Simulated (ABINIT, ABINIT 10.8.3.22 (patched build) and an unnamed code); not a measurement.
# Excitons of RbCl (Pm-3m): kernels and approximations

Aim: the absorption spectrum of RbCl (Pm-3m) with electron-hole interaction, and what each part of the kernel does.

Calculated with ABINIT 10.8.3.22 (patched build) and the unnamed code; LDA and many-body steps on it, plane waves.

## Step 1: The structure

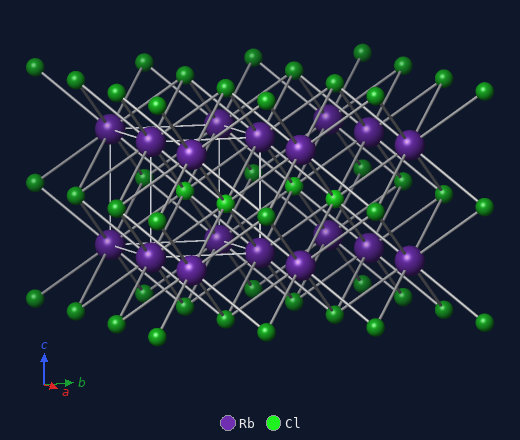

The starting structure, seen slightly off an axis (rubidium purple, chlorine green). 2×2×1 cells are drawn. Some periodic images of atoms are drawn too.

As a file:

```cif
data_structure
_symmetry_space_group_name_H-M 'P 1'
_symmetry_Int_Tables_number 1
_cell_length_a 3.9360
_cell_length_b 3.9360
_cell_length_c 3.9360
_cell_angle_alpha 90.000
_cell_angle_beta 90.000
_cell_angle_gamma 90.000
_cell_volume 60.98
loop_
_atom_site_label
_atom_site_type_symbol
_atom_site_fract_x
_atom_site_fract_y
_atom_site_fract_z
_atom_site_occupancy
Rb1 Rb 0.00000 0.00000 0.00000 1
Cl2 Cl 0.50000 0.50000 0.50000 1
```

The cell and positions are those that the Materials Project relaxed with its own functionals (PBE, PBE+U or r2SCAN), kept fixed. This is not the form that RbCl usually takes at ambient conditions.

## Step 2: Empty states on the mesh, 2×2×2 mesh, 41 bands

This step: ABINIT 10.8.3.22 (patched build); DFT, LDA, plane waves, norm-conserving pseudopotentials.

The sums over transitions need many empty states on a uniform mesh; this step solves for them.

Input file run.abi:

```
acell 3*1.0 Angstrom
rprim 
  3.935970510000 0.000000000000 0.000000000000
  0.000000000000 3.935970510000 0.000000000000
  0.000000000000 0.000000000000 3.935970510000
ntypat 2
znucl 37 17
natom 2
typat 1 2
xred 
  0.000000000000 0.000000000000 0.000000000000
  0.500000000000 0.500000000000 0.500000000000
pp_dirpath "pseudos"
pseudos "Rb.upf, Cl.upf"
ecut 24
ngkpt 2 2 2
nshiftk 1
shiftk 0 0 0
kptopt 1
chksymbreak 0
iscf -2
irdden 1
istwfk *1
nband 41
nbdbuf 4
tolwfr 1e-09
nstep 60
prtvol 0
indata_prefix "in"
outdata_prefix "out"
tmpdata_prefix "tmp"
```

Command:

```bash
abinit run.abi > log
```

Numbers of over 12 decimals in the logs are rounded to 6 here.

What it wrote:

```text
.Version 10.8.3.22 of ABINIT. v10.8.2 released Aug 2026.

 Symmetries : space group Pm -3 m (#221); Bravais cP (primitive cubic)
[... echo of the input left out ...]
== DATASET  1 ==================================================================
-   mpi_nproc: 1, omp_nthreads: -1 (-1 if OMP is not activated)

--- !DatasetInfo
iteration_state: {dtset: 1, }
dimensions: {natom: 2, nkpt: 4, mband: 41, nsppol: 1, nspinor: 1, nspden: 1, mpw: 2360, }
cutoff_energies: {ecut:  24.0, pawecutdg:  -1.0, }
[...]
0.62022    0.79812    0.87473    0.95776    0.95776    0.98443    0.98443    1.03566
   1.03566    1.03566    1.22893    1.22893    1.22893    1.23643    1.26632    1.26632
   1.26632
 prteigrs : prtvol=0 or 1, do not print more k-points.

== END DATASET(S) ==============================================================
================================================================================

 -outvars: echo values of variables after computation  --------
            nband          41
             nkpt           4
          spgroup         221
 [... the other variables as echoed above ...]

 Calculation completed.
```

Elapsed: 8.1 s, on 1 MPI rank of Arm Neoverse V1, shared host; peak memory 0.06 GiB.

Numbers from this step:

```
gap                                                           : 4.523 eV
k of the valence top                                          : 0.5, 0.5, 0
k of the conduction bottom                                    : 0, 0, 0
least direct gap                                              : 4.620 eV
k points computed                                             : 4
lowest point of the top converged band, above the valence top : 29.08 eV
```

On this mesh the gap is 4.523 eV.

The density comes from a self-consistent run that is not shown.

## Step 3: Screening, 2×2×2 mesh, 37 bands, screening to 98 eV

The RPA dielectric matrix is built and inverted for each q.

This step: RPA screening on LDA, plane waves, norm-conserving pseudopotentials.

run.abi: that of step 2 with these lines changed.

```diff
@@ -20,10 +20,11 @@
 chksymbreak 0
-iscf -2
-irdden 1
 istwfk *1
-nband 41
-nbdbuf 4
-tolwfr 1e-09
-nstep 60
-prtvol 0
+occopt 1
+irdwfk 1
+optdriver 3
+nband 37
+ecuteps 3.6
+inclvkb 2
+awtr 1
+symchi 1
 indata_prefix "in"
```

Command:

```bash
abinit run.abi > log
```

What it wrote:

```text
.Version 10.8.3.22 of ABINIT. v10.8.2 released Aug 2026.

 Symmetries : space group Pm -3 m (#221); Bravais cP (primitive cubic)
[... echo of the input left out ...]
== DATASET  1 ==================================================================
-   mpi_nproc: 1, omp_nthreads: -1 (-1 if OMP is not activated)

--- !DatasetInfo
iteration_state: {dtset: 1, }
dimensions: {natom: 2, nkpt: 4, mband: 37, nsppol: 1, nspinor: 1, nspden: 1, mpw: 2360, }
cutoff_energies: {ecut:  24.0, pawecutdg:  -1.0, }
[...]
--------------------------------------------------------------------------------
[... chi0 elements left out ...]
 For q-point:  0.000010 0.000020 0.000030
  dielectric constant =   3.0886
  dielectric constant without local fields =   3.5778

  Average fulfillment of the sum rule on Im[epsilon] for q-point    1 :     51.29  [%]
[... wings left out ...]
  q-point number  2        q = ( 0.500000, 0.000000, 0.000000) [r.l.u.]
--------------------------------------------------------------------------------
[... chi0 elements left out ...]
  Average fulfillment of the sum rule on Im[epsilon] for q-point    2 :     66.45  [%]

 [... 2 further q-points ...]
```

Run time: 3.5 s. Hardware: 1 MPI rank; peak memory 0.1 GiB.

This step gave:

- ε∞ with local fields, on this mesh, along the program's q direction: 3.089
- the same without local fields: 3.578
- plasma frequency: 19.02 eV
- plane waves in the screening matrix: 147

Local fields lower ε∞ by 14 %. On a Γ-centred mesh this coarse the value itself is usually too large, while a short band sum pulls it down.

## Step 4: Self-energy, 2×2×2 mesh, 37 bands, screening to 98 eV

The self-energy is evaluated for the states that the input lists, and the levels follow from it, in one-shot runs by the linearised quasiparticle equation.

This step: G0W0 on LDA, plane waves, norm-conserving pseudopotentials.

run.abi: that of step 3 with these lines changed.

```diff
@@ -23,8 +23,17 @@
 irdwfk 1
-optdriver 3
+optdriver 4
 nband 37
+gwcalctyp 0
+ecutsigx 24
+symsigma 1
+nkptgw 2
+kptgw 
+  0.5000000000 0.5000000000 0.0000000000
+  0.0000000000 0.0000000000 0.0000000000
+bdgw 
+  6 10
+  6 11
 ecuteps 3.6
-inclvkb 2
-awtr 1
-symchi 1
+irdscr 1
+ppmodel 1
 indata_prefix "in"
```

Command:

```bash
abinit run.abi > log
```

What it wrote:

```text
.Version 10.8.3.22 of ABINIT. v10.8.2 released Aug 2026.

 Symmetries : space group Pm -3 m (#221); Bravais cP (primitive cubic)
[... echo of the input left out ...]
== DATASET  1 ==================================================================
-   mpi_nproc: 1, omp_nthreads: -1 (-1 if OMP is not activated)

--- !DatasetInfo
iteration_state: {dtset: 1, }
dimensions: {natom: 2, nkpt: 4, mband: 37, nsppol: 1, nspinor: 1, nspden: 1, mpw: 2360, }
cutoff_energies: {ecut:  24.0, pawecutdg:  -1.0, }
[...]
Band     E0 <VxcDFT>   SigX SigC(E0)      Z dSigC/dE  Sig(E)    E-E0       E
[...]
10   5.467  -8.181  -3.334  -2.786   0.861  -0.162  -6.407   1.774   7.241
       11   5.467  -8.181  -3.334  -2.786   0.861  -0.162  -6.407   1.774   7.241

== END DATASET(S) ==============================================================
================================================================================

 -outvars: echo values of variables after computation  --------
           etotal      0.0000000000E+00
            nband          37
             nkpt           4
          spgroup         221
 [... the other variables as echoed above ...]

 Calculation completed.
```

Elapsed: 4.5 s, on 1 MPI rank; peak memory 0.11 GiB.

This step gave:

| Property | Result |
| --- | --- |
| G0W0 gap on the points computed | 7.274 eV |
| starting gap on the mesh | 4.523 eV |
| k of the valence top | 0.5, 0.5, 0 |
| k of the conduction bottom | 0, 0, 0 |
| least direct G0W0 gap on the computed points | 7.367 eV |

The gap on the mesh goes from 4.52 eV to 7.27 eV, a correction of +2.75 eV.

The gap opens by 2.751 eV; the next steps shift the empty bands rigidly by 2.751 eV.

## Step 5: Excitons

Optical absorption needs the electron-hole interaction, solved here in a basis of vertical transitions on the mesh.

This step: Bethe-Salpeter equation on LDA with a scissors shift, plane waves, norm-conserving pseudopotentials.

run.abi: that of step 4 with these lines changed.

```diff
@@ -23,17 +23,17 @@
 irdwfk 1
-optdriver 4
-nband 37
-gwcalctyp 0
-ecutsigx 24
-symsigma 1
-nkptgw 2
-kptgw 
-  0.5000000000 0.5000000000 0.0000000000
-  0.0000000000 0.0000000000 0.0000000000
-bdgw 
-  6 10
-  6 11
+optdriver 99
+bs_calctype 1
+mbpt_sciss 2.751 eV
+bs_loband 6
+nband 12
+bs_exchange_term 1
+bs_coulomb_term 11
+bs_coupling 0
+bs_algorithm 1
+bs_freq_mesh 0 13 0.1 eV
+zcut 0.15 eV
 ecuteps 3.6
+ecutwfn 12
+inclvkb 2
 irdscr 1
-ppmodel 1
 indata_prefix "in"
```

Command:

```bash
abinit run.abi > log
```

What it wrote:

```text
.Version 10.8.3.22 of ABINIT. v10.8.2 released Aug 2026.

 Symmetries : space group Pm -3 m (#221); Bravais cP (primitive cubic)
[... echo of the input left out ...]
== DATASET  1 ==================================================================
-   mpi_nproc: 1, omp_nthreads: -1 (-1 if OMP is not activated)

--- !DatasetInfo
iteration_state: {dtset: 1, }
dimensions: {natom: 2, nkpt: 4, mband: 12, nsppol: 1, nspinor: 1, nspden: 1, mpw: 840, }
cutoff_energies: {ecut:  12.0, pawecutdg:  -1.0, }
electrons: {nelect:   1.60000000E+01, charge:   0.00000000E+00, occopt:   1.00000000E+00, tsmear:   1.00000000E-02, }

 Exciton: Calculation of dielectric properties by solving the Bethe-Salpeter equation
 in frequency domain and reciprocal space on a transitions basis set.
 Based on a program developed by L. Reining, V. Olevano, F. Sottile,
 S. Albrecht, and G. Onida. Incorporated in ABINIT by M. Giantomassi.

.Using double precision arithmetic ; gwpc =  8

[... cell and pseudopotentials left out ...]
--------------------------------------------------------------------------------

 ==== K-mesh for the wavefunctions ====
 Number of points in the irreducible wedge :     4
[... list of points left out ...]
 Together with 48 symmetry operations and time-reversal symmetry
 yields     8 points in the full Brillouin Zone.

 ==== Q-mesh for the screening function ====
 Number of points in the irreducible wedge :     4
[... list of points left out ...]
 Together with 48 symmetry operations and time-reversal symmetry
 yields     8 points in the full Brillouin Zone.

 vcoul_init : cutoff-mode = AUXILIARY_FUNCTION
 q-points for optical limit:   1
     1)      0.000010    0.000020    0.000030
 setmesh: FFT mesh size selected  =    18x   18x   18
          total number of points  =         5832

 ==== Fundamental parameters for the solution of the Bethe-Salpeter equation: ====
 Algorithm: Direct diagonalization.
 Dimension of the v, W matrices,  npweps  = 147
 Cutoff for the wavefunctions,    npwwfn  = 799
 Number of k-points in the IBZ,   nkibz   = 4
 Highest empty band included,     nband   = 12
 === Spin UP ===
 Number of resonant transitions          96
 Lowest occupied state                   6
 Highest occupied state                  8
 Lowest unoccupied state                 9
 Highest unoccupied state                12
 Minimum frequency [eV]           Emin    =   0.00
 Maximum frequency [eV]           Emax    =  13.00
 Frequency step [eV]              dE      =   0.10
 Lorentzian broadening [eV]       eta     =   0.15
 RPA L0 with KS energies and KS wavefunctions
 Scissors operator energy [eV] =          2.75
 Local fields effects (v term) included
 Excitonic effects (W term) included
 Full W_GG' included
 W is read from an external SCR file
 Resonant-only calculation (Hermitian case)

 Calculating epsilon_Macro(q-->0,w), along the following directions:
 q = (  1.183780  0.000000  0.000000) [r.l.u.]
 q = (  0.000000  1.183780  0.000000) [r.l.u.]
 q = (  0.000000  0.000000  1.183780) [r.l.u.]
 q = (  1.183780  0.000000  0.000000) [r.l.u.]
 q = (  0.000000  1.183780  0.000000) [r.l.u.]
 q = (  0.000000  0.000000  1.183780) [r.l.u.]
 Number of electrons calculated from density =   15.9957; Expected =   16.0000
 average of density, n =  0.038873
 r_s =    1.8313
 omega_plasma =   19.0187 [eV]

. Writing resonant excitonic Hamiltonian on file out_BSR; file size=   0.00 [Gb].
 Direct diagonalization of the resonant excitonic Hamiltonian, Matrix size= 96
. Using LAPACK sequential version.
 Excitonic eigenvalues in eV up to n=   32
   5.83676   5.83691   5.83693   7.13280   7.14199   7.14253   7.26110   7.26112
   7.26120   7.26401   7.26459   7.26493   7.87885   7.87913   7.87934   7.97062
   7.97121   7.97195   8.09187   8.09188   8.09255   8.73893   8.73979   8.74081
   8.80642   8.80653   8.80692   8.80761   8.80886   8.80896   8.87251   8.87258

 First excitonic eigenvalue=    5.84 [eV]
 Last  excitonic eigenvalue=   12.52 [eV]

 GW  direct gap       7.37  0.00 [eV]
 EXC direct gap       5.84  0.00 [eV]
 EXC binding energy   1.53  0.00 [eV]

 Excitonic eigenvalues up to the GW energy gap [eV]
  1 (  5.84  0.00)
  2 (  5.84  0.00)
  3 (  5.84  0.00)
  4 (  7.13  0.00)
  5 (  7.14  0.00)
  6 (  7.14  0.00)
[...]
10 (  7.26  0.00)
 11 (  7.26  0.00)
 12 (  7.26  0.00)

 Macroscopic dielectric function:
 omega [eV] <KS_RPA_nlf>  <GW_RPA_nlf>  <BSE>
   0.0000   2.7890   0.0000   2.2725   0.0000   2.6060   0.0000
   0.1000   2.7895   0.0013   2.2726   0.0004   2.6063   0.0009
   0.2000   2.7908   0.0026   2.2730   0.0008   2.6072   0.0018
   0.3000   2.7930   0.0040   2.2738   0.0013   2.6087   0.0028
   0.4000   2.7961   0.0053   2.2747   0.0017   2.6109   0.0037
   0.5000   2.8000   0.0067   2.2760   0.0021   2.6136   0.0046
   0.6000   2.8049   0.0081   2.2776   0.0026   2.6170   0.0056
   0.7000   2.8107   0.0095   2.2794   0.0030   2.6211   0.0065
   0.8000   2.8175   0.0109   2.2816   0.0034   2.6257   0.0075
   0.9000   2.8253   0.0124   2.2840   0.0039   2.6311   0.0085

 Writing KS-RPA macroscopic dielectric function without local fields to file: out_RPA_NLF_MDF
 Writing GW-RPA macroscopic dielectric function without local fields to file: out_GW_NLF_MDF
 Writing EXC Macroscopic dielectric function to file: out_EXC_MDF

== END DATASET(S) ==============================================================
================================================================================

 -outvars: echo values of variables after computation  --------
           etotal      0.0000000000E+00
            nband          12
             nkpt           4
          spgroup         221
 [... the other variables as echoed above ...]

 Calculation completed.
```

The job ended after 2.5 s (1 MPI rank; peak memory 0.06 GiB).

Numbers from this step:

```yaml
direct_gap_of_the_transition_levels: 7.371 eV
transitions_in_the_window: 96
first_strong_exciton_over_a_fiftieth_of_the_strongest_listed: 5.837 eV
lowest_state: 5.837 eV
binding_of_the_lowest_state_below_the_direct_gap: 1.534 eV
coulomb_term_of_one_mesh_cell: 1.682 eV
```

The binding is 0.91 times the screened Coulomb term of one mesh cell (1.68 eV), so it is not shown settled.

The lowest state lies at 5.837 eV, 1.534 eV under the direct gap.

Lines within 3 meV are set at the lowest of them, and the highest group, which the list may cut short, is left out; lines within 3 meV are set at the lowest of them, and the highest group, which the list may cut short, is left out. Lines of the exciton spectrum (strongest = 100):

| position (eV) | lines merged | oscillator strength, relative |
| --- | --- | --- |
| 5.837 | 3 | 100 |
| 7.133 | 1 | 0.0 |
| 7.142 | 2 | 0.0 |
| 7.261 | 6 | 45 |

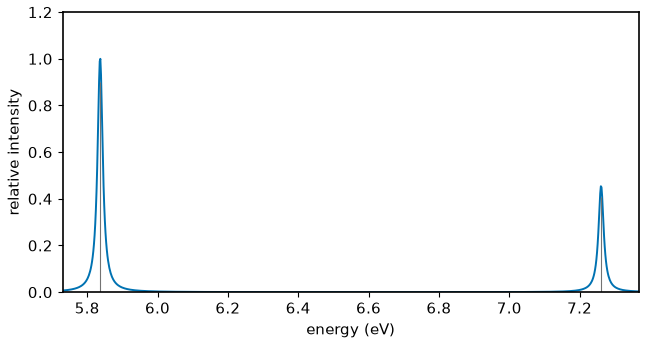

The exciton spectrum, broadened with Lorentzians of width 0.018 eV; bars mark the lines.

The ε₂ has structure finer than the step of the table below, so its rows give means over 1 eV, whole bins alone (the curve runs from 0 to 13 eV). Peaks (eV: height): BSE 5.8: 10.5, 7.3: 5.35, 8.1: 8.83, 10.0: 2.46, 11.1: 8.27, 12.1: 2.32; no electron-hole interaction 7.4: 6.18, 9.4: 11.9, 10.9: 4.46, 11.4: 3.95, 12.4: 7.54; Kohn-Sham, no shift 4.6: 6.28, 6.7: 11.5, 8.2: 4.62, 9.7: 7.45, 10.6: 2.57.

Mean over the three Cartesian directions of q; broadening 0.15 eV; transition window only. Limits: finite bands, cutoff and mesh; no spin-orbit coupling; coarse k mesh; exciton not shown settled in the k mesh. The ε₂ by photon energy; means over each step:

| photon energy (eV) | BSE | no electron-hole interaction | Kohn-Sham, no shift |
| --- | --- | --- | --- |
| 1 | 0.00967 | 0.00437 | 0.0143 |
| 2 | 0.0225 | 0.00949 | 0.0358 |
| 3 | 0.0454 | 0.0165 | 0.0905 |
| 4 | 0.106 | 0.0278 | 0.807 |
| 5 | 0.569 | 0.0509 | 2.14 |
| 6 | 4.27 | 0.129 | 2.37 |
| 7 | 2.33 | 2.06 | 4.47 |
| 8 | 4.66 | 1.06 | 2.34 |
| 9 | 0.832 | 4.58 | 2.74 |
| 10 | 1.37 | 2.37 | 3.36 |
| 11 | 3.54 | 2.87 | 1.09 |
| 12 | 1.53 | 3.67 | 0.113 |

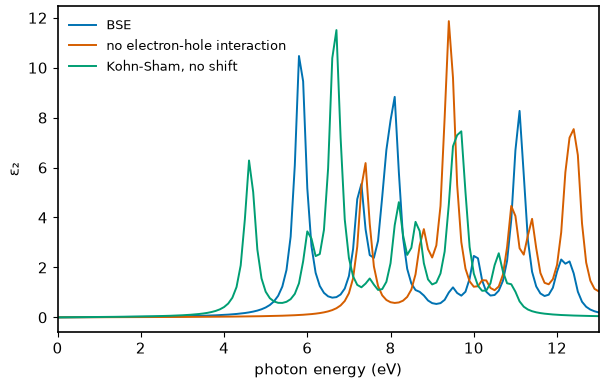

ε₂ against photon energy.

## Step 6: Triplet (no exchange term)

run.abi: that of step 5 with these lines changed.

```diff
@@ -27,4 +27,4 @@
 bs_loband 6
-nband 12
-bs_exchange_term 1
+nband 11
+bs_exchange_term 0
 bs_coulomb_term 11
@@ -32,3 +32,3 @@
 bs_algorithm 1
-bs_freq_mesh 0 13 0.1 eV
+bs_freq_mesh 0 11 0.1 eV
 zcut 0.15 eV
```

Command:

```bash
abinit run.abi > log
```

What it wrote:

```text
.Version 10.8.3.22 of ABINIT. v10.8.2 released Aug 2026.

 Symmetries : space group Pm -3 m (#221); Bravais cP (primitive cubic)
[... echo of the input left out ...]
== DATASET  1 ==================================================================
-   mpi_nproc: 1, omp_nthreads: -1 (-1 if OMP is not activated)

--- !DatasetInfo
iteration_state: {dtset: 1, }
dimensions: {natom: 2, nkpt: 4, mband: 11, nsppol: 1, nspinor: 1, nspden: 1, mpw: 840, }
cutoff_energies: {ecut:  12.0, pawecutdg:  -1.0, }
electrons: {nelect:   1.60000000E+01, charge:   0.00000000E+00, occopt:   1.00000000E+00, tsmear:   1.00000000E-02, }

 Exciton: Calculation of dielectric properties by solving the Bethe-Salpeter equation
 in frequency domain and reciprocal space on a transitions basis set.
 Based on a program developed by L. Reining, V. Olevano, F. Sottile,
 S. Albrecht, and G. Onida. Incorporated in ABINIT by M. Giantomassi.

.Using double precision arithmetic ; gwpc =  8

[... cell and pseudopotentials left out ...]
--------------------------------------------------------------------------------

 ==== K-mesh for the wavefunctions ====
 Number of points in the irreducible wedge :     4
[... list of points left out ...]
 Together with 48 symmetry operations and time-reversal symmetry
 yields     8 points in the full Brillouin Zone.

 ==== Q-mesh for the screening function ====
 Number of points in the irreducible wedge :     4
[... list of points left out ...]
 Together with 48 symmetry operations and time-reversal symmetry
 yields     8 points in the full Brillouin Zone.

 vcoul_init : cutoff-mode = AUXILIARY_FUNCTION
 q-points for optical limit:   1
     1)      0.000010    0.000020    0.000030
 setmesh: FFT mesh size selected  =    18x   18x   18
[...]
average of density, n =  0.038873
 r_s =    1.8313
 omega_plasma =   19.0187 [eV]

. Writing resonant excitonic Hamiltonian on file out_BSR; file size=   0.00 [Gb].
 Direct diagonalization of the resonant excitonic Hamiltonian, Matrix size= 72
. Using LAPACK sequential version.
 Excitonic eigenvalues in eV up to n=   32
   5.71985   5.71998   5.72004   7.10382   7.14893   7.14905   7.19672   7.19717
   7.19775   7.25420   7.25449   7.25476   7.82158   7.82390   7.82605   7.89621
   7.89971   7.90580   7.92963   7.93566   7.93931   8.63524   8.63526   8.63539
   8.79641   8.79666   8.79666   8.83083   8.83144   8.83153   8.87092   8.87093

 First excitonic eigenvalue=    5.72 [eV]
 Last  excitonic eigenvalue=   11.95 [eV]

 GW  direct gap       7.37  0.00 [eV]
 EXC direct gap       5.72  0.00 [eV]
 EXC binding energy   1.65  0.00 [eV]

 Excitonic eigenvalues up to the GW energy gap [eV]
  1 (  5.72  0.00)
  2 (  5.72  0.00)
  3 (  5.72  0.00)
[...]
11 (  7.25  0.00)
 12 (  7.25  0.00)

 Macroscopic dielectric function:
 omega [eV] <KS_RPA_nlf>  <GW_RPA_nlf>  <BSE>
   0.0000   2.4689   0.0000   2.0240   0.0000   2.3723   0.0000
   0.1000   2.4693   0.0012   2.0241   0.0004   2.3726   0.0009
   0.2000   2.4705   0.0024   2.0245   0.0007   2.3735   0.0018
[...]
0.8000   2.4950   0.0101   2.0320   0.0030   2.3922   0.0076
   0.9000   2.5022   0.0115   2.0342   0.0034   2.3976   0.0086

 Writing KS-RPA macroscopic dielectric function without local fields to file: out_RPA_NLF_MDF
 Writing GW-RPA macroscopic dielectric function without local fields to file: out_GW_NLF_MDF
 Writing EXC Macroscopic dielectric function to file: out_EXC_MDF

== END DATASET(S) ==============================================================
================================================================================

 -outvars: echo values of variables after computation  --------
           etotal      0.0000000000E+00
            nband          11
             nkpt           4
          spgroup         221
 [... the other variables as echoed above ...]

 Calculation completed.
```

Wall time 2.3 s (1 MPI rank); peak memory 0.06 GiB.

The lowest triplet lies at 5.720 eV; without spin-orbit coupling triplets are dark, so no spectrum is read.

(Continued in part 2 of 3.)

[Paths, hosts, dates, memory and timing lines, banners, echoed tables and standing remarks are left out of the program output.]

[Logs are printed without paths, hosts, clocks, repeated set-up lines and the standing remarks that a program may print on its own settings, such as how far it seeks lower states.]

[Runs of the session that timed out or met a known fault of the program may be left out.]

[Hosts, paths, dates, database ids (printed as entryN), source tags and the programs' standing remarks are cut or masked in the printed files.]

[G0W0 gaps are taken among the corrected bands and points alone; a level outside them can change the order at an edge.]

[Where the unnamed code stands beside ABINIT at settings called matched, ABINIT's density can come from a denser mesh and the files from another edition; pairs whose starting gaps differed by over 0.03 eV were left out, so agreement reads better than it is.]
